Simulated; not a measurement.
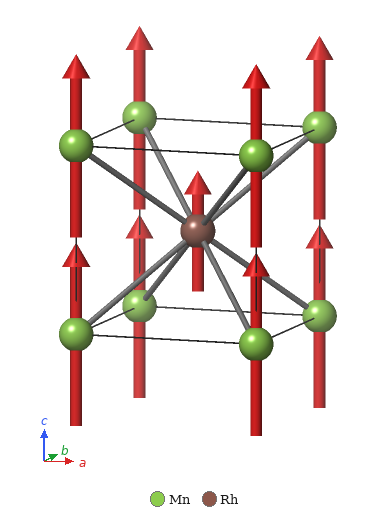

An orthographic ball-and-stick view of the structure, slightly off an axis. The edges of the simulation cell are marked. Arrows are the site magnetic moments above 0.25 μB; longer means larger, and red and blue are up and down (without spin-orbit coupling the axis itself is arbitrary).

This is the state reached for MnRh. Computational set-up: unnamed code, DFT PBE, scalar-relativistic, plane waves, PAW, 420 eV cutoff, k-grid 12×12×12, Gaussian smearing of 0.05 eV, collinear spins.

### Classify the order and state the moments.

Ferromagnetic (within this cell). Site moments: 1 Mn +3.5 μB and 1 Rh +0.5 μB. The net spin moment of the whole cell is 4.1 μB.

The starting point was a structure as deposited in the Crystallography Open Database. Earlier steps of the study, as a rule a relaxation of our own, may have changed the cell and positions, so they can lie some per cent off the listed ones. It was run through an electronic-structure code as a DFT input.

The PBE single point behind this (2 atoms in its input) took 3.1 s on 4 threads of Arm Neoverse V2, with a peak memory of 0.39 GiB. The host was shared, so the time is rough. The program was a development build.
